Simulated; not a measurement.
# The self-interstitial O_i (4-fold void) in La2O3 (P-3m1) at charge 0, part 2 of 2

Aim: the structure, spin and electronic states of O_i (4-fold void) in La2O3 (P-3m1) with charge 0. The model is a cell of 40 host atoms with 1 O put in.

Plane-wave PAW DFT, PBEsol; relaxation and single points of a defect supercell.

So far. Step 2 (Geometry, PBEsol): Among the atoms that came to bonding distance: O24–O41 1.46 Å (from 2.16).

## Step 3: Single point on the relaxed structure

Level of this step: plane-wave PAW DFT, PBEsol; single point of a neutral defect supercell on the structure relaxed with PBEsol.

Defect states can disperse in a cell of this size, so the energy is taken again at a 2×2×2 shifted mesh, on the relaxed structure. This run also reports how far each state near the gap is spread.

The sampling is now a 2×2×2 shifted mesh.

Input file q0.point/input.yaml:

```yaml
crystal:
  checkpoint: "../q0.relax_smeared.run"
  host: checkpoint
basis:
  ecutwfc: 420
  xc_grid: 2
hamiltonian:
  xc: pbesol
kpoints:
  mp_grid: { grid: [2, 2, 2], shift: [0.5, 0.5, 0.5] }
scf:
  occupations: { method: fermi_dirac, width: 0.01 }
  max_iter: 60
output:
  forces: true
  eigenvalues: true
  charged_corrections:
    epsilon: [4.91, 4.91, 4.84]
    static_epsilon: [26.37, 26.37, 27.13]
    defect_position: [0.485695, 0.014305, 0.32249]
  eigenstates: { localisation: true }
  populations: true
  band_densities: [{ bands: [v1, v1] }, { bands: [c1, c1] }]
  write_density: true
  write_potential: true
  volumetric_format: npy
  elf: true
checkpoint:
  read: "../q0.relax_smeared.run"
  write: "../q0.point.run"
  compress: false
  write_wavefunctions: false
  write_every: 100000
```

Command:

```console
$ dft run input.yaml --threads 4 --pin off --max-ram 6594MiB --backend cpu --events-out ev --progress --plain --runs-dir out
```

Numbers of over 12 decimals in the logs are rounded to 6 here.

The log of the run:

```text
[...]
crystal.checkpoint: the structure is that of <dir>, a `relax` run, at its step 12: its result, under pbesol at a charge of 0 e; 41 atoms read, 0 with a starting moment; crystal.structure_sha256 for this input is
La: projections on atomic orbitals take those of the free atom [Kr 4d10] 4f0 5s2 5p6 5d1 6s2, of charge +0.00 (hamiltonian.pseudopotentials.projection_atoms); the dataset's partial waves leave at most 1.9e-5 of an orbital's norm unspanned inside its sphere
[...]
Crystal: 41 atoms, lattice volume = 638.538 Å³
Basis set: ecut = 420 eV, 12383 PW (Γ), exchange–correlation on 108×108×162 points (8 copies of the dense FFT grid, shifted against one another)
Bands: 204, of which v1, the nominal top of the filled ones, is band 163 counted from 1 (162 counted from 0)
Symmetry: 1 space group operations
[...]
k-points: 4 of 8 (time reversal used)
[...]
Stability of the state it starts from, as read at its close in the unpolarized treatment: not read negative (Ritz values of 1 − χ₀K, real part plus size of imaginary part, from 1.0 to 1.3, by its mixing steps under no symmetry)
[...]
iter 1 solved again at ethr=3.02e-5 eV; its pass at ethr=3.10e-3 eV (dr2=9.85e-2 eV) is discarded
[...]
SCF iter  10: F=-112675.075252 eV  HF=-112675.075252 eV  |F-HF|=2.53e-9  |Δ(HF+E_count)|=   5.08e-9  Δρ=8.23e-7  dr2=4.37e-9  ethr=3.07e-11  ⟨swp⟩=9.0  Hψ=5050  notcnv=0
SCF 1 converged in 10 iterations: F = -112675.075252 eV  dr2 = 4.37e-9
[...]
SCF converged after 10 iterations
Free energy (F): -112675.075252 eV
[...]
Internal energy: -112675.075252 eV  (E = F + TS)
E sigma→0 (E₀):  -112675.075252 eV
Fermi energy:    12.002653 eV
[...]
--- Forces (eV/Å), atoms counted from 1 ---
  atom   1  La    -0.00378622    -0.06545302     0.04383634
  atom   2  La     0.00451902     0.00396271    -0.01187070
  atom   3  O      0.02596722    -0.00819668    -0.11566625
  [... 7 atoms left out ...]
  atom  11  La    -0.00212423    -0.04833423     0.01379116
  [... 1 atom left out ...]
  atom  13  O      0.00121467     0.04341944    -0.19640519
  atom  14  O      0.01998747    -0.02699243     0.19496468
  [... 6 atoms left out ...]
  atom  21  La    -0.00006067    -0.06580327     0.04638102
  [... 2 atoms left out ...]
  atom  24  O      0.00138652     0.03395486     0.12104249
  [... 5 atoms left out ...]
  atom  30  O      0.00194076     0.02101481     0.05262630
  [... 3 atoms left out ...]
  atom  34  O     -0.01303929    -0.03348720     0.19750753
  [... 6 atoms left out ...]
  atom  41  O      0.00125437    -0.00666374    -0.06597330
  max |Σ_I F_I| component: 1.21e-5 eV/Å
--- Band table (eV) ---
[...]
[... further k-points left out ...]
--- Löwdin populations: 41 sites ---
  site symbol       q [e]
     0     La     10.1923
     1     La     10.2080
     2      O      6.4760
  [... 7 atoms left out ...]
    10     La     10.1417
  [... 1 atom left out ...]
    12      O      6.4719
    13      O      6.4544
  [... 6 atoms left out ...]
    20     La     10.1921
  [... 2 atoms left out ...]
    23      O      6.2230
  [... 5 atoms left out ...]
    29      O      6.6312
  [... 3 atoms left out ...]
    33      O      6.4543
  [... 6 atoms left out ...]
    40      O      6.1907
  spilling = 0.002346 (of n_electrons = 326.000000)
--- Band densities, each state counted as filled ---
  window                                       electrons  max residual (eV)  cut levels
  bands: [v1, v1]                               2.000000             1.2e-9           0
  bands: [c1, c1]                               2.000000             3.3e-4           0
```

It took 75 s on 4 threads of Arm Neoverse V1, shared host; peak memory 2.7 GiB.

The column dr2 measures how far the density is from self-consistency, as an energy; F and HF (Harris–Foulkes) agree once it is small.

Under PBEsol at a 2×2×2 shifted mesh the largest force component on this structure is 0.23 eV/Å, so it isn't at rest in these settings.

States next to the filling edge at the first k-point, on the run's own zero (eigenstates.tsv). The participation number counts the atoms that a state is spread over, of 41; bands count from 0.

```csv
spin,band,energy (eV),occupation,participation,largest share on,share
both,157,9.848,2.00,16.8,O35,0.13
both,158,9.880,2.00,21.9,O30,0.09
both,159,9.891,2.00,18.0,O19,0.09
both,160,9.902,2.00,24.0,O15,0.08
both,161,10.051,2.00,13.2,O3,0.15
both,162,10.144,2.00,13.1,O41,0.16
both,163,13.930,0.00,16.4,O41,0.16
both,164,13.992,0.00,26.6,O41,0.10
both,165,14.098,0.00,29.1,O24,0.07
both,166,14.243,0.00,30.6,La17,0.06
both,167,14.285,0.00,33.2,La32,0.05
```

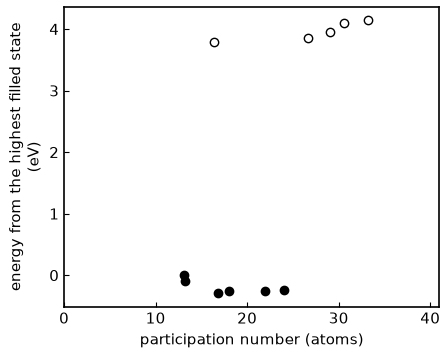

States next to the filling edge at the first k-point: energy against spread. Filled marks are occupied, open marks empty.

Under PBEsol at the first k-point of a 2×2×2 shifted mesh, the highest filled state is spread over 13 of 41 atoms, and the lowest empty one, 3.79 eV above it, is spread over 16 of 41 atoms.

Löwdin populations of the atoms near the centre, and their excess over far atoms of the same element, which can also hold differences between inequivalent host sites (the log counts sites from 0):

```csv
atom,distance from the centre (Å),electrons,excess
O41,0.76,6.191,-0.333
O24,2.05,6.223,-0.301
O14,2.24,6.454,-0.070
La1,2.27,10.192,0.019
O30,2.34,6.631,0.107
La11,2.36,10.142,-0.032
O34,2.52,6.454,-0.070
La21,2.55,10.192,0.018
```

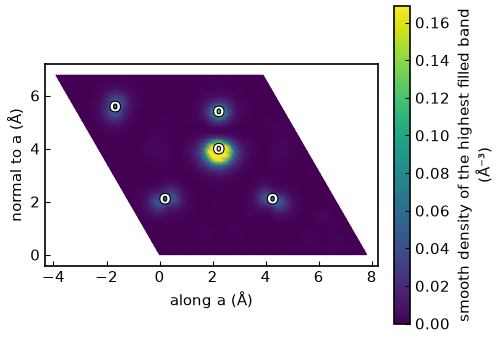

Smooth density of the highest filled band in the ab plane at fractional z = 0.322, through the centre, with atoms of O within 0.45 Å of it.

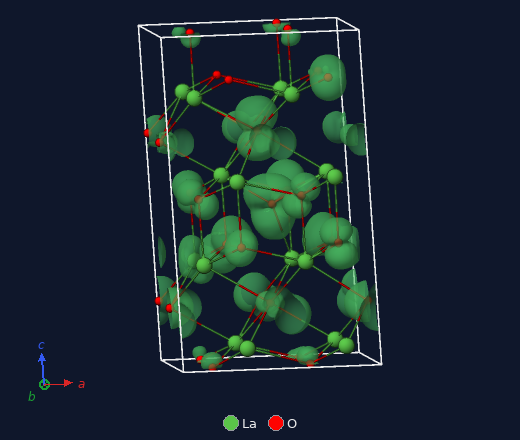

Surface of smooth density of the highest filled band = 0.0096 Å⁻³, which holds about 70 % of the integral of its size.

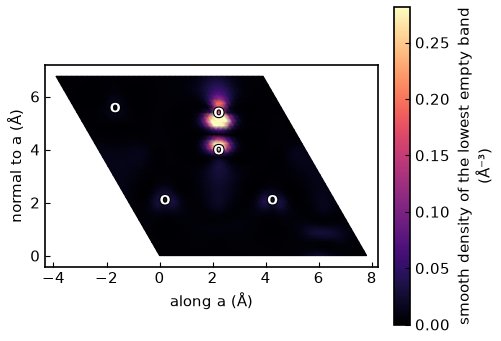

Smooth density of the lowest empty band in the ab plane at fractional z = 0.322, through the centre, with atoms of O within 0.45 Å of it.

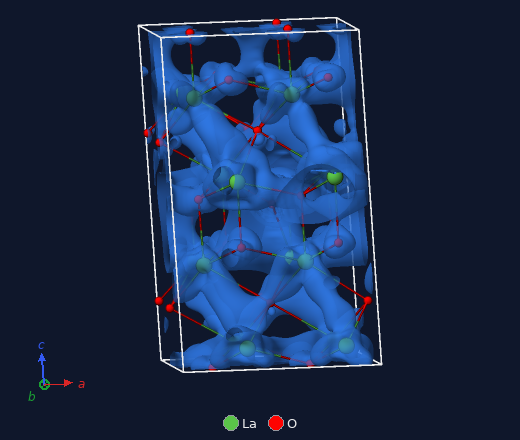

Surface of smooth density of the lowest empty band = 0.0031 Å⁻³, which holds about 70 % of the integral of its size.

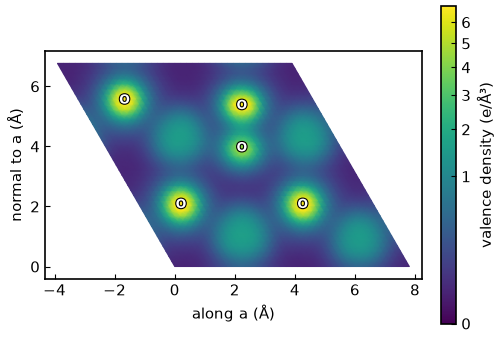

Valence density in the ab plane at fractional z = 0.322, through the centre, with atoms of O within 0.45 Å of it. It is the smooth field of the valence electrons, not physical close to the nuclei. The colour scale is stretched toward low values.

From the caveats of place-levels on the PBEsol run of this state at a 2×2×2 shifted mesh, each cut to its opening words:

- charge 0: the far atoms show a dipole or second moment of the defect's charge, for which the correction takes or leaves out 0.936 eV: further moments aren't read, and [...]
- charge 0: its sublattices stand up to 0.0180 Å off the host's, which by the two runs' forces adds about -0.02 eV to its energy against the host's, and moves the band [...]
- charge 0: its displacements don't fall off away from the defect: farther atoms stand 0.056 Å off the host's places

## Step 4: Outcome

| Quantity | Value |
| --- | --- |
| charge | 0 |
| total moment | none, the run has no spin polarisation |
| energy gained in the first finished relaxation of this state as set up | 2.58 eV, from the start as set up |
| largest displacement from the places given at the start | 0.76 Å |
| neighbours of O41 | O 1.46, La 2.37, La 2.37, La 2.53, O 2.57, O 2.57 Å |
| highest filled state at the first k-point | spread over 13 of 41 atoms |
| lowest empty state at the first k-point | 3.79 eV above it, spread over 16 of 41 atoms |

What this shows: At charge 0 the cell relaxes by 2.58 eV from its start (a figure that depends in part on that start) in its first finished relaxation; after the last one (PBEsol) atoms stand up to 0.76 Å from the places given at the start; at the first k-point the highest filled state is spread over 13 of 41 atoms and the lowest empty one lies 3.79 eV above it. place-levels (PBEsol) holds charge 0 at 0 μB (lowest) and 2 μB (0.81 eV over the lowest), and puts (+1/0) at 0.01 eV and (0/−1) at 1.27 eV (no change of the lowest state) above the valence top, with a gap of 3.76 eV. The energy fell by 2.585 eV from the randomly displaced start; against the sites as typed, O41 ends farthest off, by 0.76 Å. O41 ends 0.76 Å from where it was put, so the defect's name tells the start alone. Fixed occupations did not converge here, and a width of 0.01 eV did. What this leaves open: the images are only 7.8 Å apart; PBEsol makes the gap too small and tends to spread out bound carriers; spin–orbit coupling, which can matter with heavy atoms, is left out; force components of up to 0.23 eV/Å remain in a run at the final settings.

[Logs are printed without paths, hosts, clocks, repeated set-up lines and the standing remarks that a program may print on its own settings, such as how far it seeks lower states.]

[Hosts, paths, dates, database ids (printed as entryN), source tags and the programs' standing remarks are cut or masked in the printed files.]

[A defect's name tells the site on which it was built; relaxed atoms can leave that site.]

[For some hosts the program warned that the k-mesh of the response run may be too coarse for force constants and the static dielectric constant; such warnings are not shown here.]
